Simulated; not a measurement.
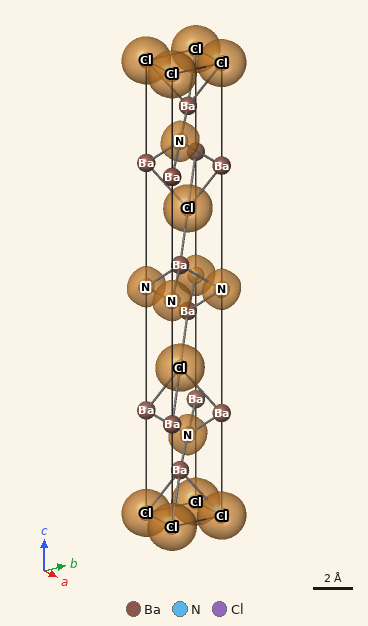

*Ba₂NCl. Isosurface of the ELF at 0.7 (orange), seen slightly off an axis. Only the valence region is drawn (cores and ρ < 0.01 e/Å³ removed). Sticks mark near contacts.*

Space group R-3m; a structure from a database of computed crystals, not necessarily the ambient phase; changed on purpose from its base cell (shift of Ba1 along [0 0 1], its symmetry partners moved alike: -0.100 A in the relaxed cell; c/a of the conventional cell at fixed volume 6.0193); not relaxed (largest force 0.9 eV/Å).

Theory: DFT PBE, scalar-relativistic, plane waves, PAW.

In a PAW calculation such maps are meaningful between the atoms, not at the nuclei.

**Describe the localisation domains.**

The surface consists of three regions wrapped around Cl (the valence shell of each) and three regions wrapped around N (the valence shell of each), counted in one cell of 12 atoms. Any copies at cell faces, edges or corners count once. Profiles from the grid: Ba–N (2.74 Å): the ELF is about 0.15 at the midpoint; an ionic contact with no shared pair. Ba–Cl (3.47 Å): the ELF is about 0.05 at the midpoint (an ionic contact with no shared pair).

**Metal or insulator at this level of theory?**

It is gapped, with a Kohn–Sham gap of 1.4 eV on the k-point mesh (the band edges may lie off the mesh, which would make the gap smaller).

Timing: the PBE single point behind this (4 atoms in its input) took 19 s of wall time on one thread of Arm Neoverse V2, with a peak memory of 0.5 GiB. Command: `dft run input.yaml --threads 1 --pin off --max-ram 2048MiB --backend cpu --events-out ev --progress --plain --runs-dir out`. The host was shared, and the program was a development build.
